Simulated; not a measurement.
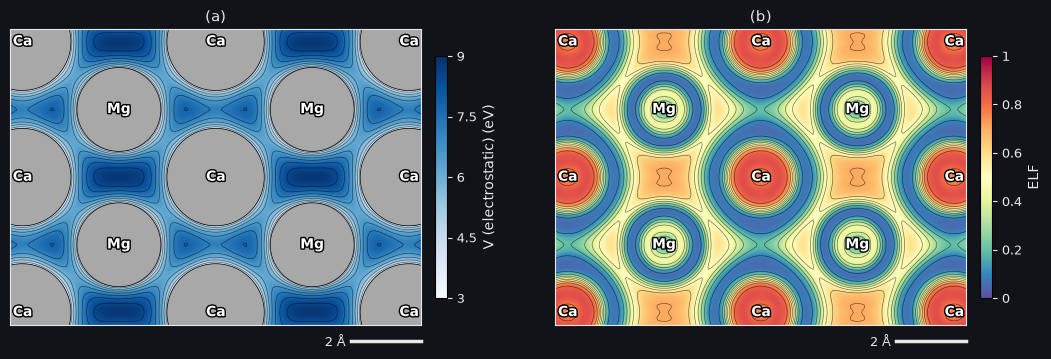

The picture shows: CaMg. (a) electrostatic potential energy of an electron; (b) electron localisation function on the (100) plane of the conventional cell. Grey discs cover the atomic cores in the potential map.

Space group Cmmm; a structure from a database of computed crystals, not necessarily the ambient phase; changed on purpose from its base cell (engineering shear strain xy -0.0200, equal normal strain along x and y +0.0000).

All numbers below come from DFT LDA, scalar-relativistic, plane waves, PAW.

In a PAW calculation such maps are meaningful between the atoms, not at the nuclei.

Input

```
crystal:
  lattice:
    - [3.8582716477, -0.0385827165, 0.0]
    - [-0.0385827165, 3.8582716477, 0.0]
    - [0.0, 0.0, 3.8582716477]
  atoms:
    - { symbol: Ca, position: [0.0, 0.0, 0.0] }
    - { symbol: Mg, position: [0.5, 0.5, 0.5] }
basis:
  ecutwfc: 520.0
kpoints:
  mp_grid: { grid: [12, 12, 12] }
hamiltonian:
  xc: lda
scf:
  occupations: { method: gaussian, width: 0.15 }
output:
  forces: true
  stress: true
  eigenvalues: true
  write_density: true
  write_potential: true
  elf: true
  volumetric_format: npy
```

Command:

```sh
dft run input.yaml --threads 1 --pin off --max-ram 2048MiB --backend cpu --events-out ev --progress --plain --runs-dir out
```

Below, planes, directions and counts refer to the conventional cell (a = 5.40 Å, b = 5.51 Å, c = 3.86 Å, α = 90.00°, β = 90.00°, γ = 90.00°).

Read the bonding off the picture.

The plane passes through Ca and Mg nuclei.
Ca–Mg (3.36 Å): the ELF is about 0.30 at the midpoint (no localised pair shows between them).
The features right at Ca lie inside the PAW spheres, where the map follows smoothed inner orbitals and isn't to be read closely.
Outside the cores the potential energy rises away from the atoms and is highest about 1.9 Å from the nearest atoms; its zero is arbitrary.

Does the calculation give a band gap?

It is metallic or semimetallic at this level of theory: no gap opens.

The LDA single point behind this (2 atoms in its input) took 11 s on one thread of Intel Xeon Platinum 8488C (Sapphire Rapids), with a peak memory of 0.54 GiB. The host was shared, and the program was a development build.
